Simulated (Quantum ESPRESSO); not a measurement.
## PtSe2: relaxation of cell and atoms (part 1 of 3)

- system: PtSe2 (P-3m1, 3 atoms in the cell)
- method: Kohn-Sham DFT of a periodic cell, LDA, PseudoDojo 0.4.1 SR LDA standard, no spin polarisation (Quantum ESPRESSO 7.5)

The structure derives from an entry of the Crystallography Open Database.

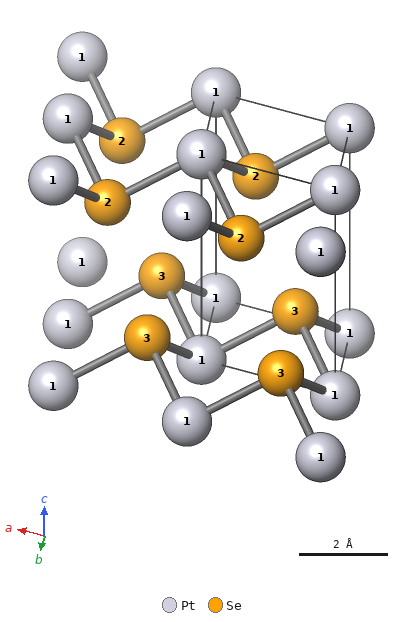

*The structure (ball-and-stick view of the cell of the calculation, repeated 2 × 2 × 1, seen at an oblique angle; atoms are numbered from 1 in the order of the input).*

### The input
```
&CONTROL
  calculation = 'vc-relax'
  prefix = 'pwscf'
  outdir = './tmp'
  pseudo_dir = './pseudo'
  tprnfor = .true.
  tstress = .true.
  disk_io = 'low'
  nstep = 40
  forc_conv_thr = 0.0004
  etot_conv_thr = 1d-05
/
&SYSTEM
  ibrav = 0
  nat = 3
  ntyp = 2
  ecutwfc = 86
  nbnd = 34
  occupations = 'smearing'
  smearing = 'fd'
  degauss = 0.00367493
/
&ELECTRONS
  conv_thr = 6d-10
  electron_maxstep = 120
  mixing_beta = 0.5
/
&IONS
  ion_dynamics = 'bfgs'
/
&CELL
  cell_dynamics = 'bfgs'
  press = 0
  press_conv_thr = 0.3
/
ATOMIC_SPECIES
Pt   195.0840 Pt.upf
Se    78.9710 Se.upf
CELL_PARAMETERS bohr
   7.0373400881    0.0000000000    0.0000000000
  -3.5186700441    6.0945152914    0.0000000000
   0.0000000000    0.0000000000    9.5657936429
ATOMIC_POSITIONS bohr
Pt     0.0000000000    0.0000000000    0.0000000000
Se     3.5186700444    2.0315050969    7.1743452321
Se    -0.0000000004    4.0630101945    2.3914484107
K_POINTS automatic
8 8 5 0 0 0
```

Hardware: 1 thread of Intel Xeon (Sapphire Rapids), 16 GiB of memory available, shared host.

Run as:
```bash
OMP_NUM_THREADS=1 pw.x -in pw.in > pw.out
```

### Log
```
This program is part of the open-source Quantum ESPRESSO suite
     for quantum simulation of materials; please cite
         "P. Giannozzi et al., J. Phys.:Condens. Matter 21 395502 (2009);
         "P. Giannozzi et al., J. Phys.:Condens. Matter 29 465901 (2017);
         "P. Giannozzi et al., J. Chem. Phys. 152 154105 (2020);
          URL
     in publications or presentations arising from this work. More details at

     Message from routine setup:
     using ibrav=0 with symmetry is DISCOURAGED, use correct ibrav instead

     G-vector sticks info
     --------------------
     sticks:   dense  smooth     PW     G-vecs:    dense   smooth      PW
     Sum        1159    1159    337                44151    44151    6643

     Using Slab Decomposition

     bravais-lattice index     =            0
     lattice parameter (alat)  =       7.0373  a.u.
     unit-cell volume          =     410.2690 (a.u.)^3
     number of atoms/cell      =            3
     number of atomic types    =            2
     number of electrons       =        50.00
     number of Kohn-Sham states=           34
     kinetic-energy cutoff     =      86.0000  Ry
     charge density cutoff     =     344.0000  Ry
     scf convergence threshold =      6.0E-10
     mixing beta               =       0.5000
     number of iterations used =            8  plain     mixing
     energy convergence thresh.=      1.0E-05
     force convergence thresh. =      4.0E-04
     press convergence thresh. =      3.0E-01
     Exchange-correlation= SLA  PW   NOGX NOGC
                           (   1   4   0   0   0   0   0)
     nstep                     =           40

     celldm(1)=   7.037340  celldm(2)=   0.000000  celldm(3)=   0.000000
     celldm(4)=   0.000000  celldm(5)=   0.000000  celldm(6)=   0.000000

     crystal axes: (cart. coord. in units of alat)
               a(1) = (   1.000000   0.000000   0.000000 )
               a(2) = (  -0.500000   0.866025   0.000000 )
               a(3) = (   0.000000   0.000000   1.359291 )

     reciprocal axes: (cart. coord. in units 2 pi/alat)
               b(1) = (  1.000000  0.577350 -0.000000 )
               b(2) = (  0.000000  1.154701  0.000000 )
               b(3) = (  0.000000 -0.000000  0.735678 )

     PseudoPot. # 1 for Pt read from file:
     Pt.upf
     Pseudo is Norm-conserving + core correction, Zval = 18.0
     Generated using ONCVPSP code by D. R. Hamann
     Using radial grid of 1340 points,  8 beta functions with:
                l(1) =   0
                l(2) =   0
                l(3) =   1
                l(4) =   1
                l(5) =   2
                l(6) =   2
                l(7) =   3
                l(8) =   3

     PseudoPot. # 2 for Se read from file:
     Se.upf
     Pseudo is Norm-conserving + core correction, Zval = 16.0
     Generated using ONCVPSP code by D. R. Hamann
     Using radial grid of 1198 points,  6 beta functions with:
                l(1) =   0
                l(2) =   0
                l(3) =   1
                l(4) =   1
                l(5) =   2
                l(6) =   2

     atomic species   valence    mass     pseudopotential
     Pt               18.00   195.08400     Pt( 1.00)
     Se               16.00    78.97100     Se( 1.00)

     12 Sym. Ops., with inversion, found

   Cartesian axes

     site n.     atom                  positions (alat units)
         1        Pt     tau(   1) = (   0.0000000   0.0000000   0.0000000  )
         2        Se     tau(   2) = (   0.5000000   0.2886751   1.0194683  )
         3        Se     tau(   3) = (  -0.0000000   0.5773503   0.3398228  )

     number of k points=    40  Fermi-Dirac smearing, width (Ry)=  0.0037
                       cart. coord. in units 2pi/alat
        k(    1) = (   0.0000000   0.0000000   0.0000000), wk =   0.0062500
        k(    2) = (   0.0000000   0.0000000   0.1471355), wk =   0.0125000
        k(    3) = (   0.0000000   0.0000000   0.2942710), wk =   0.0125000
        k(    4) = (   0.0000000   0.1443376   0.0000000), wk =   0.0375000
        k(    5) = (   0.0000000   0.1443376   0.1471355), wk =   0.0375000
        k(    6) = (   0.0000000   0.1443376   0.2942710), wk =   0.0375000
        k(    7) = (   0.0000000   0.2886751   0.0000000), wk =   0.0375000
        k(    8) = (   0.0000000   0.2886751   0.1471355), wk =   0.0375000
        k(    9) = (   0.0000000   0.2886751   0.2942710), wk =   0.0375000
        k(   10) = (   0.0000000   0.4330127   0.0000000), wk =   0.0375000
        k(   11) = (   0.0000000   0.4330127   0.1471355), wk =   0.0375000
        k(   12) = (   0.0000000   0.4330127   0.2942710), wk =   0.0375000
        k(   13) = (   0.0000000  -0.5773503   0.0000000), wk =   0.0187500
        k(   14) = (   0.0000000  -0.5773503   0.1471355), wk =   0.0375000
        k(   15) = (   0.0000000  -0.5773503   0.2942710), wk =   0.0375000
        k(   16) = (   0.1250000   0.2165064   0.0000000), wk =   0.0375000
        k(   17) = (   0.1250000   0.2165064   0.1471355), wk =   0.0750000
        k(   18) = (   0.1250000   0.2165064   0.2942710), wk =   0.0750000
        k(   19) = (   0.1250000   0.3608439   0.0000000), wk =   0.0750000
        k(   20) = (   0.1250000   0.3608439   0.1471355), wk =   0.0750000
        k(   21) = (   0.1250000   0.3608439   0.2942710), wk =   0.0750000
        k(   22) = (   0.1250000   0.5051815   0.0000000), wk =   0.0750000
        k(   23) = (   0.1250000   0.5051815   0.1471355), wk =   0.0750000
        k(   24) = (   0.1250000   0.5051815   0.2942710), wk =   0.0750000
        k(   25) = (   0.2500000   0.4330127   0.0000000), wk =   0.0375000
        k(   26) = (   0.2500000   0.4330127   0.1471355), wk =   0.0750000
        k(   27) = (   0.2500000   0.4330127   0.2942710), wk =   0.0750000
        k(   28) = (   0.2500000   0.5773503   0.0000000), wk =   0.0375000
        k(   29) = (   0.2500000   0.5773503   0.1471355), wk =   0.0750000
        k(   30) = (   0.2500000   0.5773503   0.2942710), wk =   0.0750000
        k(   31) = (   0.0000000   0.1443376  -0.1471355), wk =   0.0375000
        k(   32) = (   0.0000000   0.1443376  -0.2942710), wk =   0.0375000
        k(   33) = (   0.0000000   0.2886751  -0.1471355), wk =   0.0375000
        k(   34) = (   0.0000000   0.2886751  -0.2942710), wk =   0.0375000
        k(   35) = (   0.0000000   0.4330127  -0.1471355), wk =   0.0375000
        k(   36) = (   0.0000000   0.4330127  -0.2942710), wk =   0.0375000
        k(   37) = (  -0.1250000   0.3608439  -0.1471355), wk =   0.0750000
        k(   38) = (  -0.1250000   0.3608439  -0.2942710), wk =   0.0750000
        k(   39) = (  -0.1250000   0.5051815  -0.1471355), wk =   0.0750000
        k(   40) = (  -0.1250000   0.5051815  -0.2942710), wk =   0.0750000

     Dense  grid:    44151 G-vectors     FFT dimensions: (  45,  45,  60)

     Initial potential from superposition of free atoms

     starting charge      49.9998, renormalised to      50.0000
     Starting wfcs are   28 randomized atomic wfcs +    6 random wfcs

     Self-consistent Calculation

     iteration #  1     ecut=    86.00 Ry     beta= 0.50
     Davidson diagonalization with overlap
     ethr =  1.00E-02,  avg # of iterations =  5.8

     Threshold (ethr) on eigenvalues was too large:
     Diagonalizing with lowered threshold

     Davidson diagonalization with overlap
     ethr =  5.84E-04,  avg # of iterations =  1.2

     total energy              =    -746.06256670 Ry
     estimated scf accuracy    <       0.28935748 Ry

     iteration #  2     ecut=    86.00 Ry     beta= 0.50
     Davidson diagonalization with overlap
     ethr =  5.79E-04,  avg # of iterations =  2.0

     total energy              =    -746.11306879 Ry
     estimated scf accuracy    <       0.51772462 Ry

     iteration #  3     ecut=    86.00 Ry     beta= 0.50
     Davidson diagonalization with overlap
     ethr =  5.79E-04,  avg # of iterations =  2.0

     total energy              =    -746.19097685 Ry
     estimated scf accuracy    <       0.00398774 Ry

     iteration #  4     ecut=    86.00 Ry     beta= 0.50
     Davidson diagonalization with overlap
     ethr =  7.98E-06,  avg # of iterations =  5.0

     total energy              =    -746.19127432 Ry
     estimated scf accuracy    <       0.00057873 Ry

     iteration #  5     ecut=    86.00 Ry     beta= 0.50
     Davidson diagonalization with overlap
     ethr =  1.16E-06,  avg # of iterations =  2.6

     total energy              =    -746.19131806 Ry
     estimated scf accuracy    <       0.00001951 Ry

     iteration #  6     ecut=    86.00 Ry     beta= 0.50
     Davidson diagonalization with overlap
     ethr =  3.90E-08,  avg # of iterations =  2.9

     total energy              =    -746.19132298 Ry
     estimated scf accuracy    <       0.00000253 Ry

     iteration #  7     ecut=    86.00 Ry     beta= 0.50
     Davidson diagonalization with overlap
     ethr =  5.07E-09,  avg # of iterations =  2.1

     total energy              =    -746.19132351 Ry
     estimated scf accuracy    <       0.00000007 Ry

     iteration #  8     ecut=    86.00 Ry     beta= 0.50
     Davidson diagonalization with overlap
     ethr =  1.37E-10,  avg # of iterations =  3.6

     total energy              =    -746.19132353 Ry
     estimated scf accuracy    <          2.1E-09 Ry

     iteration #  9     ecut=    86.00 Ry     beta= 0.50
     Davidson diagonalization with overlap
     ethr =  4.18E-12,  avg # of iterations =  3.2

     End of self-consistent calculation

          k = 0.0000 0.0000 0.0000 (  5555 PWs)   bands (ev):

   -86.2819 -40.3623 -40.3623 -40.2716 -35.2221 -35.2221 -35.2199 -35.2199
   -35.2008 -35.2008 -35.1957 -35.1957 -35.1900 -35.1897  -2.2814   0.5316
     6.2720   6.9862   6.9862   9.4720   9.4720  10.9071  12.4114  12.4114
    13.8804  14.9228  14.9228  16.9862  17.4605  20.7419  20.7419  25.2228
    25.8147  25.8735

          k = 0.0000 0.0000 0.1471 (  5530 PWs)   bands (ev):

   -86.2819 -40.3623 -40.3623 -40.2716 -35.2221 -35.2221 -35.2199 -35.2199
   -35.2004 -35.2004 -35.1961 -35.1961 -35.1900 -35.1896  -2.1357   0.1868
     6.7923   7.0041   7.0041   9.4607   9.4607  10.8642  12.2451  12.2451
    13.0068  15.2119  15.2119  17.2986  18.3359  20.6065  20.6065  24.0656
    24.3242  24.3242

          k = 0.0000 0.0000 0.2943 (  5566 PWs)   bands (ev):

   -86.2819 -40.3623 -40.3623 -40.2716 -35.2220 -35.2220 -35.2199 -35.2199
   -35.1996 -35.1996 -35.1969 -35.1969 -35.1901 -35.1896  -1.7954  -0.4305
     7.0334   7.0334   7.8106   9.4439   9.4439  10.5986  11.8973  12.0129
    12.0129  15.6847  15.6847  18.0249  19.4841  20.2955  20.2955  22.6047
    23.2017  23.4597

          k = 0.0000 0.1443 0.0000 (  5538 PWs)   bands (ev):

   -86.2819 -40.3637 -40.3627 -40.2715 -35.2220 -35.2219 -35.2203 -35.2200
   -35.2006 -35.2003 -35.1963 -35.1958 -35.1899 -35.1897  -2.1063   0.4540
     6.4790   7.0970   7.1125   9.2114   9.3560  10.5498  11.8933  12.2446
    13.3653  14.7305  14.9722  18.0131  18.4173  20.2615  21.3003  23.1955
    23.9844  24.0757

          k = 0.0000 0.1443 0.1471 (  5540 PWs)   bands (ev):

   -86.2819 -40.3637 -40.3627 -40.2715 -35.2220 -35.2218 -35.2203 -35.2200
   -35.2005 -35.1998 -35.1969 -35.1959 -35.1900 -35.1896  -1.9667   0.1603
     6.6486   7.0828   7.3893   9.1273   9.3646  10.5133  11.6095  12.4327
    13.5226  14.6159  14.6391  18.1253  18.5212  20.5305  21.7030  22.0991
    23.8436  24.7672

          k = 0.0000 0.1443 0.2943 (  5531 PWs)   bands (ev):

   -86.2819 -40.3637 -40.3627 -40.2715 -35.2220 -35.2218 -35.2203 -35.2200
   -35.1997 -35.1991 -35.1976 -35.1967 -35.1900 -35.1896  -1.6319  -0.4050
     6.8474   7.1149   7.9579   9.1166   9.3252  10.5358  11.1850  12.2267
    12.9639  14.7898  14.9830  18.3136  19.1171  20.9351  21.3752  21.4343
    23.4433  23.8052

          k = 0.0000 0.2887 0.0000 (  5534 PWs)   bands (ev):

   -86.2818 -40.3671 -40.3637 -40.2713 -35.2216 -35.2213 -35.2210 -35.2201
   -35.2000 -35.1994 -35.1974 -35.1962 -35.1898 -35.1897  -1.6234   0.2555
     6.9806   7.3642   7.4929   8.2344   9.1967  10.0027  11.3677  11.6597
    12.1686  14.7532  15.2654  18.2086  19.7502  21.1146  21.6494  21.8388
    22.9512  23.6806

          k = 0.0000 0.2887 0.1471 (  5544 PWs)   bands (ev):

   -86.2818 -40.3671 -40.3637 -40.2713 -35.2218 -35.2212 -35.2211 -35.2200
   -35.2001 -35.1991 -35.1978 -35.1960 -35.1898 -35.1896  -1.5168   0.1046
     6.6011   7.3016   7.8064   8.2144   9.2575  10.0282  11.6746  11.9776
    13.1901  13.6734  14.5974  17.6251  19.1626  21.2299  22.6779  22.6977
    23.6923  24.0237

          k = 0.0000 0.2887 0.2943 (  5523 PWs)   bands (ev):

   -86.2818 -40.3671 -40.3637 -40.2713 -35.2217 -35.2213 -35.2210 -35.2201
   -35.1995 -35.1986 -35.1983 -35.1966 -35.1898 -35.1896  -1.2153  -0.3174
     6.6041   7.3087   7.5948   8.7229   9.2161  10.0868  12.0309  12.1236
    12.5610  13.7418  14.3926  17.4832  19.3141  21.2523  22.8518  22.9651
    23.7807  23.9361

          k = 0.0000 0.4330 0.0000 (  5512 PWs)   bands (ev):

   -86.2817 -40.3706 -40.3646 -40.2711 -35.2219 -35.2212 -35.2205 -35.2203
   -35.1998 -35.1992 -35.1973 -35.1967 -35.1897 -35.1896  -0.9757  -0.0135
     6.6100   7.5877   7.8458   8.4306   9.3546   9.7856  10.6778  10.8115
    11.1326  14.3368  15.6491  18.0890  19.6150  20.7016  21.1386  22.8941
    24.5606  25.4985

          k = 0.0000 0.4330 0.1471 (  5528 PWs)   bands (ev):

   -86.2817 -40.3706 -40.3646 -40.2711 -35.2219 -35.2214 -35.2206 -35.2201
   -35.1998 -35.1995 -35.1973 -35.1964 -35.1896 -35.1896  -0.9576   0.0158
     6.2720   7.3523   7.4845   8.8573   9.4835   9.8813  10.8948  11.0146
    12.0679  13.7651  15.0023  17.5902  18.6232  21.9719  22.5755  22.9567
    24.2239  25.7659

          k = 0.0000 0.4330 0.2943 (  5535 PWs)   bands (ev):

   -86.2817 -40.3706 -40.3646 -40.2711 -35.2218 -35.2215 -35.2207 -35.2201
   -35.1995 -35.1992 -35.1978 -35.1966 -35.1896 -35.1895  -0.7818  -0.1615
     6.1401   7.1567   7.4261   9.0028   9.5023  10.0313  10.6269  11.3132
    12.6053  14.0616  14.4199  17.4250  18.4606  21.8557  23.2723  23.4835
    24.7379  25.2494

          k = 0.0000-0.5774 0.0000 (  5512 PWs)   bands (ev):

   -86.2817 -40.3720 -40.3651 -40.2710 -35.2223 -35.2210 -35.2204 -35.2203
   -35.2002 -35.1988 -35.1970 -35.1969 -35.1897 -35.1895  -0.4336  -0.3585
     6.1069   7.6467   8.1473   9.2279   9.7454   9.9320   9.9943  10.0666
    10.4857  14.0999  15.8155  18.2048  19.2183  20.4718  20.8253  24.6869
    24.7388  26.1818

          k = 0.0000-0.5774 0.1471 (  5520 PWs)   bands (ev):

   -86.2817 -40.3720 -40.3651 -40.2710 -35.2222 -35.2212 -35.2204 -35.2203
   -35.2000 -35.1988 -35.1972 -35.1970 -35.1896 -35.1895  -0.5066  -0.2455
     6.0004   7.5687   7.8669   8.9421   9.8721   9.9757  10.1740  10.1783
    10.9761  14.6329  15.3054  17.5394  18.6855  21.6653  22.0513  23.2813
    24.4356  26.8090

          k = 0.0000-0.5774 0.2943 (  5522 PWs)   bands (ev):

   -86.2817 -40.3720 -40.3651 -40.2710 -35.2220 -35.2214 -35.2205 -35.2201
   -35.1996 -35.1988 -35.1979 -35.1969 -35.1895 -35.1895  -0.5525  -0.1329
     5.8095   7.4592   7.6171   8.5901   9.9383   9.9794  10.2526  10.5607
    11.9165  14.5697  15.0105  17.5310  18.3800  21.0520  23.2791  23.3305
    24.9694  26.5660

          k = 0.1250 0.2165 0.0000 (  5539 PWs)   bands (ev):

   -86.2818 -40.3660 -40.3635 -40.2713 -35.2218 -35.2214 -35.2208 -35.2201
   -35.2003 -35.1995 -35.1972 -35.1960 -35.1898 -35.1897  -1.7768   0.3186
     6.8546   7.2992   7.3343   8.7535   8.9692  10.1232  11.5159  11.5298
    13.1730  14.4440  15.0147  18.9158  19.1823  20.4039  21.7325  22.2763
    22.7720  23.7531

          k = 0.1250 0.2165 0.1471 (  5544 PWs)   bands (ev):
```

Time and hardware: the LDA cell relaxation behind this (3 atoms in its input) needed 16 min of wall time on one thread of Intel Xeon Platinum 8488C (Sapphire Rapids). The machine was shared with other jobs.
